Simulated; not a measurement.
# Neighbours in ZrCl₄, shell by shell

ZrCl₄ (space group P2/c, No. 13), a = 6.347 Å, b = 7.433 Å, c = 6.220 Å and β = 108.7°. This is the relaxed structure, by PBE with D3(BJ) dispersion.

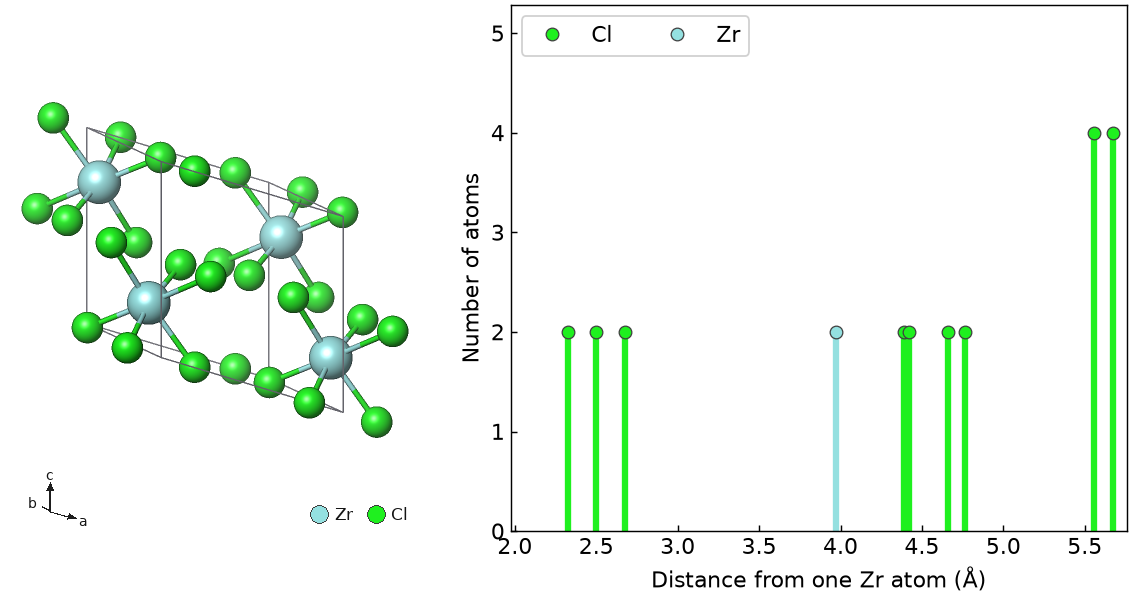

Counting outward from one Zr, the atoms come in shells: 2 Cl at 2.33 Å, 2 Cl at 2.50 Å, 2 Cl at 2.68 Å and 2 Zr at 3.97 Å. A pair distribution function has its peaks at these distances, each broadened by the atoms' motion. The nearest other Zr atoms lie 3.97 Å away, 1.71 times as far as the first shell.

| distance (Å) | element | atoms |
| --- | --- | --- |
| 2.326 | Cl | 2 |
| 2.501 | Cl | 2 |
| 2.679 | Cl | 2 |
| 3.970 | Zr | 2 |
| 4.393 | Cl | 2 |
| 4.419 | Cl | 2 |
| 4.658 | Cl | 2 |
| 4.766 | Cl | 2 |
| 5.557 | Cl | 4 |
| 5.673 | Cl | 4 |

The run (cell relaxation, PBE+D3(BJ), ZrCl4, 10 atoms, k-mesh 4×4×4, cutoff 420 eV) took 32 s on 8 threads of Arm Neoverse V1, shared host.
